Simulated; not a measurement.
# CdF₂: electron bands

A single layer of CdF₂ with a square cell, 1.9 Å from its lowest to its highest nuclei, with a = 3.862 Å in the plane. These bands were computed with PBE (a plane-wave cutoff of 420 eV and 6 × 6 × 1 k-points). Zero is the top of the valence band.

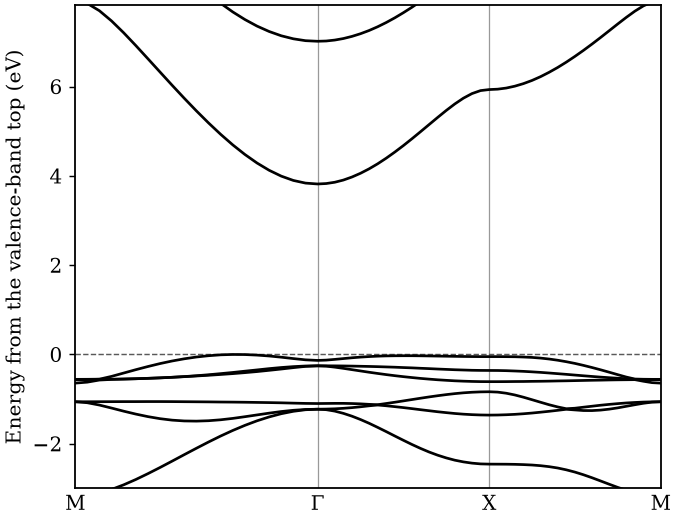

Along this path the valence-band top lies between Γ and M (about 35 % of the way from Γ) and the conduction-band bottom at Γ. That makes an indirect gap of 3.82 eV. Vertical transitions start at 3.95 eV, at Γ. The top valence bands (3 of them) reach down to −0.6 eV. PBE as a rule gives too small a gap, so the measured one is probably larger. The run leaves out spin–orbit coupling, which splits some of these bands by up to a few tenths of an eV.

```
point  highest filled (eV)  lowest empty (eV)  difference (eV)
    M                −0.56               7.92             8.48
    Γ                −0.13               3.82             3.95
    X                −0.05               5.93             5.98
```

Some of these levels lie outside the frame of the plot.

Measured cost: 2.5 s on 4 threads of Intel Xeon Platinum 8559C (Emerald Rapids), shared host (SCF and bands, PBE, CdF2, 3 atoms, k-mesh 6×6×1, cutoff 420 eV).
